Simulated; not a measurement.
# WS2 (R3m): bands and what follows from them

What do the bands of WS2 (R3m) imply? The runs give effective masses and transport coefficients.

Computed with an electronic-structure code (DFT PBE, scalar-relativistic, plane waves, PAW, unless a step's input says otherwise).

## 1. The system as given

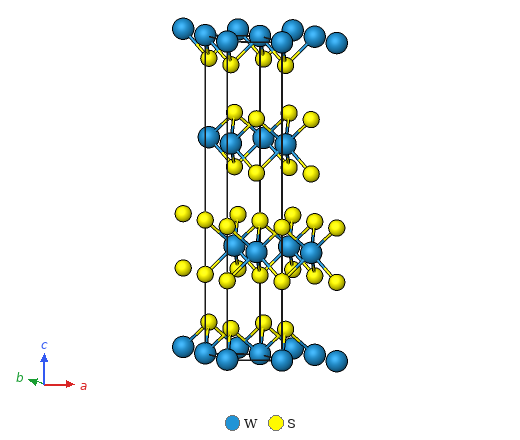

Start, viewed slightly off an axis; tungsten blue, sulfur yellow. 2×2×1 cells are drawn. Atoms on the faces are drawn again on the opposite ones. The cell drawn here is the conventional one.

As a file:

```cif
data_structure
_symmetry_space_group_name_H-M 'P 1'
_symmetry_Int_Tables_number 1
_cell_length_a 6.4052
_cell_length_b 6.4052
_cell_length_c 6.4052
_cell_angle_alpha 28.600
_cell_angle_beta 28.600
_cell_angle_gamma 28.600
_cell_volume 53.23
loop_
_atom_site_label
_atom_site_type_symbol
_atom_site_fract_x
_atom_site_fract_y
_atom_site_fract_z
_atom_site_occupancy
W1 W 0.99933 0.99933 0.99933 1
S1 S 0.75133 0.75133 0.75133 1
S2 S 0.58065 0.58065 0.58065 1
```

Origin of the cell: volume kept, shape and atoms relaxed. An earlier run on this cell at PBE gave 3.26 GPa at 17.744 Å³/atom (12×12×12 mesh), mesh gap 1.00 eV, no moment left. The cell is compressed at this level.

## 2. Bands on a fine mesh

The input, input.yaml:

```yaml
crystal:
  lattice:
    - [1.5821001021, 0.9134259199, 6.1392001973]
    - [-1.5821001021, 0.9134259199, 6.1392001973]
    - [0.0, -1.8268518396, 6.1392001973]
  atoms:
    - { symbol: W, position: [-0.0006704775, -0.0006704775, -0.0006704775], spin: 0.05 }
    - { symbol: S, position: [0.7513252403, 0.7513252403, 0.7513252403] }
    - { symbol: S, position: [0.5806452372, 0.5806452372, 0.5806452372] }
basis:
  ecutwfc: 420
  ecutrho_ratio: 4
kpoints:
  mp_grid: { grid: [12, 12, 12] }
hamiltonian:
  xc: pbe
scf:
  occupations: { method: gaussian, width: 0.05 }
  lower_state_search: "off"
output:
  forces: true
  stress: true
  eigenvalues: true
  populations: true
  eigenstates:
    nscf_kmesh: { grid: [22, 22, 22] }
    de_dk: true
    e_range: [-2.5, 3.495737838393]
  write_density: true
  write_potential: true
  elf: true
  volumetric_format: npy
magnetization:
  spin_polarized: true
checkpoint:
  read: start.run
  write: ck
  compress: false
  write_wavefunctions: false
  write_every: 100000
```

The run starts from a saved state of the same cell, the folder start.run.

On the command line:

```bash
dft run input.yaml --threads 4 --pin off --max-ram 9216MiB --backend cpu --events-out ev --progress --plain --runs-dir out
```

What it wrote, shortened:

```text
Warning: checkpoint.read: basis.fft_grid_basis: the saved state records [[1, 0, -1], [0, 1, -1], [0, 0, 1]]; without it this run's FFT boxes would lie on [[1, -1, 0], [0, 1, 0], [0, -1, 1]]; this run lays them on the saved basis, on which the saved density and orbitals are stored
Warning: RAYON_NUM_THREADS=4 ignored (pool sized by the plan → 4); use --threads N
[...]
Pseudopotentials: kind: paw
Pseudopotential: W, paw, valence charge 14, recommended cutoff 420 eV (normal), W.paw
Pseudopotential: S, paw, valence charge 6, recommended cutoff 420 eV (normal), S.paw
Functional definition: PBE
[...]
Crystal: 3 atoms, lattice volume = 53.232 Å³
Basis set: ecut = 420 eV, 1011 PW (Γ), FFT grids on a1−a3, a2−a3, a3, exchange–correlation on 48×48×90 points (8 copies of the dense FFT grid, shifted against one another)
Bands: 18, of which v1, the nominal top of the filled ones, is band 13 counted from 1 (12 counted from 0)
Symmetry: 6 space group operations
Space group: R3m (ITA 160), of the structure as read, at distance tolerance 3.8e-5 Å
Magnetic group: BNS 160.65 (UNI 1295), of the structure as read, at distance tolerance 3.8e-5 Å
k-points: 189 of 1728 (time reversal used)
[...]
Starting moments: Σ|m| = 0.05 μB on 1 of 3 sites; this step starts from the density that it was given
[...]
SCF iter   1: F=—  HF=-12191.374257 eV  |F-HF|=—  |Δ(HF+E_count)|=         —  Δρ=5.16e-7 (↑5.12e-7 ↓5.16e-7)  dr2=7.01e-10  dr2_m=9.85e-14  M=0.000 μB ∫|m|=0.000 μB  β_m=0.30  ethr=3.80e-7  ⟨swp⟩=3.0  Hψ=56666  notcnv=0
[...]
SCF iter   4: F=-12191.374256 eV  HF=-12191.374256 eV  |F-HF|=1.64e-10  |Δ(HF+E_count)|=  9.46e-11  Δρ=1.05e-7 (↑1.04e-7 ↓1.05e-7)  dr2=8.49e-12  dr2_m=3.22e-14  M=0.000 μB ∫|m|=0.000 μB  ethr=1.00e-12  ⟨swp⟩=6.9  Hψ=30407  notcnv=0
WARN: the starting moments were not kept: the SCF closed with an absolute magnetisation of 1.3e-7 μB, where they sum to 0.05 μB in size (1 site). That is at most 0.1 of that sum. Measured as dr2_m measures the in/out step, that magnetisation stands 2.3e-15 eV from none, at or under the [...]
NSCF: frozen V_eff on 1024 k-points
SCF converged after 4 iterations
Magnetization: 0.0000 μB (13.0000 up, 13.0000 down)
Absolute magnetization: 0.0000 μB (∫|ρ↑−ρ↓|, with the PAW one-centre terms)
Spin contamination: 0.0000 ħ² per cell (⟨S²⟩ above its minimum at these occupations)
Per-site moments (μB) at R_I (Å): [(1.584434755468901e-8, 0.9940460149196656), (-2.472404640582118e-8, 0.9940460149196656), (9.867073124701615e-9, 0.9941545317500607)]
Free energy (F): -12191.374256 eV
[...]
E sigma→0 (E₀):  -12191.374256 eV
Fermi energy:    12.263041 eV
[...]
--- Forces (eV/Å), atoms counted from 1 ---
  atom   1  W      0.00000000     0.00000000     0.00778260
  atom   2  S      0.00000000     0.00000000     0.00134207
  atom   3  S      0.00000000    -0.00000000    -0.00912492
[...]
--- Stress (GPa, compression-positive) ---
        3.200902       0.000000       0.000000
        0.000000       3.200902       0.000000
        0.000000       0.000000       3.386586
  P = ⅓ Tr σ = 3.2628 GPa (32.628 kbar)
--- Band table (eV; the first three rows and the last of 378) ---
  k-point 0 ↑: bands = ["-62.8288", "-27.1239", "-26.9498", "-26.9498", "-3.8768", "-1.8937", "4.1093", "8.2604", "8.2604", "9.4755", "9.4755", "10.2654", "10.5158", "13.9498", "13.9498", "14.2302", "14.2302", "16.4276"]
[...]
--- Löwdin populations: 3 sites ---
  site symbol       q [e]    m [muB]
     0      W     13.5417     0.0000
     1      S      6.1101    -0.0000
     2      S      6.1137     0.0000
  spilling = 0.009018 (of n_electrons = 26.000000)
--- Fermi surface from the table of eigenstates not read: on its mesh, or on one of the eight of every second point, the electrons fill whole bands (an insulator's do; a metal wants a denser output.eigenstates.nscf_kmesh) ---
```

Run time: 44 s. Hardware: 4 threads of Arm Neoverse V1, shared host; peak memory 1.2 GiB.

In short: volume 17.744 Å³/atom, pressure 3.26 GPa, gap on the mesh 1.00 eV, no moment left.

The maps below are laid out on this run's own conventional cell (a, b, c = 3.164, 3.164, 18.418 Å).

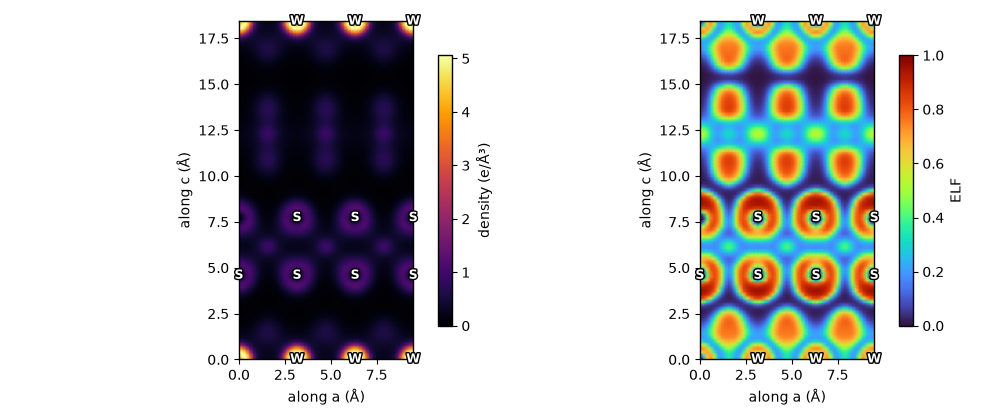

Density (left) and ELF (right) in a lattice plane of the grid's cell (edges 3.16 and 18.42 Å, at 0.000 of the third edge), which holds W and S. Only atoms in the plane are labelled. Both are smooth fields of the valence electrons: close to the nuclei they are not physical.

The highest ELF values outside the cores: 0.96 beside S, off the lines to its neighbours, 0.9 Å from S; 0.87 on the S–W line, 0.8 Å from S; 0.87 in the shell around S, 0.8 Å from S.

## 3. Levels about the band edges

input.yaml, as its differences from that of step 2:

```diff
@@ -25,9 +25,35 @@
   eigenstates:
-    nscf_kmesh: { grid: [22, 22, 22] }
+    kpoints:
+      - [-0.5, -0.5, -0.5]
+      - [-0.496978411, -0.503021589, -0.5]
+      - [-0.503021589, -0.496978411, -0.5]
+      - [-0.498255485, -0.498255485, -0.50348903]
+      - [-0.501744515, -0.501744515, -0.49651097]
+      - [-0.488274991, -0.488274991, -0.488274991]
+      - [-0.511725009, -0.511725009, -0.511725009]
+      - [-0.496629856, -0.500903027, -0.502467117]
+      - [-0.503370144, -0.499096973, -0.497532883]
+      - [-0.489572581, -0.493845753, -0.491709167]
+      - [-0.510427419, -0.506154247, -0.508290833]
+      - [-0.490475608, -0.490475608, -0.494176284]
+      - [-0.509524392, -0.509524392, -0.505823716]
+      - [-0.490478852, -0.493967882, -0.495244955]
+      - [-0.509521148, -0.506032118, -0.504755045]
+      - [0.0, 0.181818182, -0.181818182]
+      - [0.003021589, 0.178796593, -0.181818182]
+      - [-0.003021589, 0.18483977, -0.181818182]
+      - [0.001744515, 0.183562697, -0.185307212]
+      - [-0.001744515, 0.180073667, -0.178329152]
+      - [0.011725009, 0.193543191, -0.170093173]
+      - [-0.011725009, 0.170093173, -0.193543191]
+      - [0.003370144, 0.180915154, -0.184285299]
+      - [-0.003370144, 0.182721209, -0.179351065]
+      - [0.010427419, 0.187972429, -0.173527349]
+      - [-0.010427419, 0.175663934, -0.190109015]
+      - [0.009524392, 0.191342573, -0.175994465]
+      - [-0.009524392, 0.17229379, -0.187641898]
+      - [0.009521148, 0.1878503, -0.177063137]
+      - [-0.009521148, 0.175786064, -0.186573226]
     de_dk: true
-    e_range: [-2.5, 3.495737838393]
-  write_density: true
-  write_potential: true
-  elf: true
-  volumetric_format: npy
+    e_range: [-1.095629563302, 1.091404255443]
 magnetization:
```

start.run is the folder with the converged state of an earlier run on this cell.

On the command line:

```bash
dft run input.yaml --threads 4 --pin off --max-ram 9216MiB --backend cpu --events-out ev --progress --plain --runs-dir out
```

What it wrote:

```text
Warning: RAYON_NUM_THREADS=4 ignored (pool sized by the plan → 4); use --threads N
basis.fft_grid_basis auto: the FFT boxes are laid along the combinations [[1, 0, -1], [0, 1, -1], [0, 0, 1]] of the cell's own vectors, 3.164, 3.164 and 6.405 Å long. The dense box has 24×24×45 points. Along the cell's own vectors, as sized, it would have 45×45×45, 3.52 times as many. Of the 6 symmetry operations that the crystal satisfies within crystal.symmetry.tolerance (time reversal apart; of a slab, those that keep its plane) the dense box along the cell's own vectors carries 6, and the one as laid loses 4 of those. basis.fft_grid_basis: typed keeps the cell's own vectors: state it where this run's energies or levels are differenced outside the engine with another run's, or held beside a run that keeps those vectors.
Engine: dft, aarch64-unknown-linux-gnu
[... 4 set-up lines as earlier in the session ...]
  parameter kappa = 0.804
  parameter beta = 0.06672455060314922
  exchange = pbe_x(kappa = kappa, mu = beta*pi^2/3)
  correlation = pbe_c(beta = beta)
Crystal: 3 atoms, lattice volume = 53.232 Å³
Basis set: ecut = 420 eV, 1011 PW (Γ), FFT grids on a1−a3, a2−a3, a3, exchange–correlation on 48×48×90 points (8 copies of the dense FFT grid, shifted against one another)
Bands: 18, of which v1, the nominal top of the filled ones, is band 13 counted from 1 (12 counted from 0)
[... 2 set-up lines as earlier in the session ...]
Magnetic group: BNS 160.65 (UNI 1295), of the structure as read, at distance tolerance 3.8e-5 Å
k-points: 189 of 1728 (time reversal used)
Non-local potential: W, projectors of the file, l = 0: 3, l = 1: 2, l = 2: 2, l = 3: 1
Non-local potential: S, projectors of the file, l = 0: 2, l = 1: 2, l = 2: 2
PAW form: soft (Blöchl's): semilocal exchange-correlation on the pseudo side does not see the compensation charge
PAW one-centre angular grid: W, 590 points (default); XC on 64 Gauss nodes
PAW one-centre angular grid: S, 110 points (default); XC on 64 Gauss nodes
Initial density: read from a saved state, or passed on in memory by an earlier SCF of this step, an earlier step, the calling program or the single point that the run made first
Starting moments: Σ|m| = 0.05 μB on 1 of 3 sites; this step starts from the density that it was given
Initial wavefunctions: pseudopotential atomic-orbital guess
Functional: x = pbe(κ = 0.804, μ = 0.2195149727645171), c = pbe(β = 0.06672455060314922)
iter 1 solved again at ethr=3.80e-7 eV; its pass at ethr=3.10e-3 eV (dr2=9.88e-5 eV) is discarded
SCF iter   1: F=—  HF=-12191.374257 eV  |F-HF|=—  |Δ(HF+E_count)|=         —  Δρ=3.41e-7 (↑3.39e-7 ↓3.41e-7)  dr2=3.16e-10  dr2_m=3.40e-14  M=0.000 μB ∫|m|=0.000 μB  β_m=0.30  ethr=3.80e-7  ⟨swp⟩=3.0  Hψ=56666  notcnv=0
eigensolver tolerance schedule: the retry pair's looser diagonalisation over-reported the residual by 312724.14 of it (diagonalisation noise at an unbounded share of the residual, at the tolerance the schedule requests for it); recorded, not acted on — ethr = c·dr2/N_el stays at c = 1.0e-1
preconditioner: auto → none  [insulator: Δε(μ)=0.996 eV  Ē_g=9.477 eV  σ=0.050 eV  W_gap=1.00  n_scr=16 (ndim 8)  ℏωp=21.6 eV  f_vac=0.013  D(μ)=0.00/eV (n_scr^D=0)  ε∞_Penn≈6.2]
SCF iter   2: F=—  HF=-12191.374256 eV  |F-HF|=—  |Δ(HF+E_count)|=   7.28e-7  Δρ=2.33e-7 (↑2.33e-7 ↓2.32e-7)  dr2=3.80e-10  dr2_m=1.81e-14  M=0.000 μB ∫|m|=0.000 μB  β_m=0.30  ethr=1.21e-12  ⟨swp⟩=4.7  Hψ=19630  notcnv=0
SCF iter   3: F=—  HF=-12191.374256 eV  |F-HF|=—  |Δ(HF+E_count)|=  2.91e-11  Δρ=1.44e-7 (↑1.44e-7 ↓1.44e-7)  dr2=4.85e-11  dr2_m=1.39e-14  M=0.000 μB ∫|m|=0.000 μB  β_m=0.26  ethr=1.21e-12  ⟨swp⟩=1.9  Hψ=7728  notcnv=0
SCF iter   4: F=—  HF=-12191.374256 eV  |F-HF|=—  |Δ(HF+E_count)|=  3.64e-12  Δρ=1.19e-7 (↑1.19e-7 ↓1.19e-7)  dr2=3.97e-11  dr2_m=1.16e-14  M=0.000 μB ∫|m|=0.000 μB  β_m=0.63  ethr=1.00e-12  ⟨swp⟩=1.0  Hψ=6804  notcnv=0
SCF iter   5: F=-12191.374256 eV  HF=-12191.374256 eV  |F-HF|=1.82e-12  |Δ(HF+E_count)|=  4.00e-11  Δρ=5.45e-8 (↑5.45e-8 ↓5.41e-8)  dr2=8.29e-12  dr2_m=2.40e-15  M=0.000 μB ∫|m|=0.000 μB  ethr=1.00e-12  ⟨swp⟩=5.4  Hψ=31578  notcnv=0
WARN: the starting moments were not kept: the SCF closed with an absolute magnetisation of 4.5e-8 μB, where they sum to 0.05 μB in size (1 site). That is at most 0.1 of that sum. Measured as dr2_m measures the in/out step, that magnetisation stands 2.5e-16 eV from none, at or under the dr2_threshold of 1.0e-11 eV: it is no larger than a step whose dr2_m would equal this threshold. The system may hold no moment; this SCF shows only that its start led to no more than that. This SCF took its magnetisation from a saved state (the deck's checkpoint.read, a session's seed or a resume), or from the single point or search that the run made first, and not from the starting moments. Where the run's atoms have moved since that state, how it is taken is a key of its own (checkpoint.density_extrapolation: follow_atoms, where typed, takes the whole of its magnetisation to them with its atoms, but for some exceptions; the density_extrapolation keyword of a session's seed is the same key). To be rid of a resumed run's state, run its deck in a fresh run directory. To be rid of the state of a single point that the run made first, give starting moments in the input or, where a deck that gives them still makes one, type scf.lower_state_search: off. To try another start, run it without that state.
SCF 1 converged in 5 iterations: F = -12191.374256 eV  dr2 = 8.29e-12
NSCF: frozen V_eff on 30 k-points
SCF converged after 5 iterations
Magnetization: 0.0000 μB (13.0000 up, 13.0000 down)
Absolute magnetization: 0.0000 μB (∫|ρ↑−ρ↓|, with the PAW one-centre terms)
Spin contamination: 0.0000 ħ² per cell (⟨S²⟩ above its minimum at these occupations)
Per-site moments (μB) at R_I (Å): [(6.286692920900599e-9, 0.9940460149196656), (-9.077436245967582e-9, 0.9940460149196656), (3.2772545676003854e-9, 0.9941545317500607)]
Free energy (F): -12191.374256 eV
Harris-Foulkes:  -12191.374256 eV  (|F-HF|=1.82e-12)
Internal energy: -12191.374256 eV  (E = F + TS)
E sigma→0 (E₀):  -12191.374256 eV
Fermi energy:    12.263041 eV
--- Per-component energies (eV) ---
  E_band       = -186.163665
  E_kinetic    = 666.825641
  E_local      = -1730.725891  (includes V_loc(G=0)·N_el)
  E_nonlocal   = 57.394538
  E_hartree    = 685.428032
  E_xc         = -462.420474
  E_vxc        = -415.402289  (∫ρ·V_xc dr)
  E_paw        = -9763.146213  (= ΣΔE_a)
  E_vpaw       = -135.111666  (= ΣTr[D̂ρ^β])
  E_aug_tail   = -0.000063  (compensation charges beyond the density's cutoff)
  E_ewald      = -1644.729827
  E_smearing   = -0.000000  (= −TS)
  E_closure    = 0.000000  (closes the sum)
  Σ components = -12191.374256   (vs F -12191.374256, Δ=0.00e0)
--- Forces (eV/Å), atoms counted from 1 ---
  atom   1  W      0.00000000     0.00000000     0.00778226
  atom   2  S     -0.00000000     0.00000000     0.00134259
  atom   3  S      0.00000000    -0.00000000    -0.00912523
  max |Σ_I F_I| component: 3.82e-7 eV/Å
--- Stress (GPa, compression-positive) ---
        3.200905       0.000000       0.000000
        0.000000       3.200905       0.000000
        0.000000       0.000000       3.386589
  P = ⅓ Tr σ = 3.2628 GPa (32.628 kbar)
--- Band table (eV; the first three rows and the last of 378) ---
  k-point 0 ↑: bands = ["-62.8288", "-27.1239", "-26.9498", "-26.9498", "-3.8768", "-1.8937", "4.1093", "8.2604", "8.2604", "9.4755", "9.4755", "10.2654", "10.5158", "13.9498", "13.9498", "14.2302", "14.2302", "16.4276"]
  k-point 1 ↑: bands = ["-62.8276", "-27.1195", "-26.9742", "-26.9555", "-3.7584", "-1.8598", "4.2563", "7.9588", "8.3768", "9.0302", "9.2885", "10.3420", "10.5978", "13.8422", "13.9464", "14.1026", "14.1918", "16.9677"]
  k-point 2 ↑: bands = ["-62.8242", "-27.1075", "-27.0402", "-26.9709", "-3.4201", "-1.7629", "4.6569", "7.2566", "8.2472", "8.6979", "8.8550", "10.2185", "10.5200", "13.2665", "13.9182", "14.1347", "14.6374", "18.0413"]
  k-point 188 ↓: bands = ["-62.8288", "-27.1239", "-26.9498", "-26.9498", "-3.6347", "-2.3502", "5.1926", "7.8877", "8.2417", "8.2417", "9.5142", "9.5142", "11.7674", "14.0322", "14.0322", "14.0985", "14.0985", "16.6553"]
--- Löwdin populations: 3 sites ---
  site symbol       q [e]    m [muB]
     0      W     13.5417     0.0000
     1      S      6.1101    -0.0000
     2      S      6.1137     0.0000
  spilling = 0.009018 (of n_electrons = 26.000000)
```

It took 12 s on 4 threads of Arm Neoverse V1, shared host; peak memory 0.64 GiB.

In short: volume 17.744 Å³/atom, pressure 3.26 GPa, mesh gap 1.00 eV, no moment left.

(Continued in part 2 of 2.)
